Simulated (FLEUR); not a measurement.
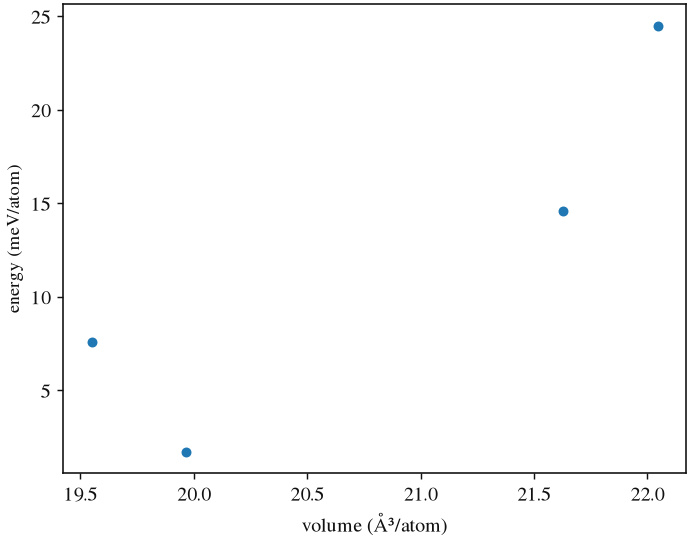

Plotted: energy against volume for InAg, space group Pm-3m (No. 221).

The given structure:
```
CELL_PARAMETERS angstrom
3.46479 0.00000 0.00000
0.00000 3.46479 0.00000
0.00000 0.00000 3.46479
ATOMIC_POSITIONS crystal
In 0.50000 0.50000 0.50000
Ag 0.00000 0.00000 0.00000
```

Calculation (FLEUR MaX-R8.1 (later development tree)): all-electron LAPW DFT, no spin polarisation; energies at scaled volumes of the given cell, shape and fractions fixed, counted from the fit's minimum, third-order Birch-Murnaghan fit. Level: SCAN.

- k mesh: 8×8×8
- occupations: Fermi–Dirac
- smearing width: 0.05 eV
- potentials: all electron
- program settings: basis FLAPW, kmax 4.1 1/bohr

The point at volume 20.80 Å³/atom is left out of the plot. What does the calculation give there?

| volume (Å³/atom) | energy (meV/atom) |
| --- | --- |
| 20.80 | 1.91 |
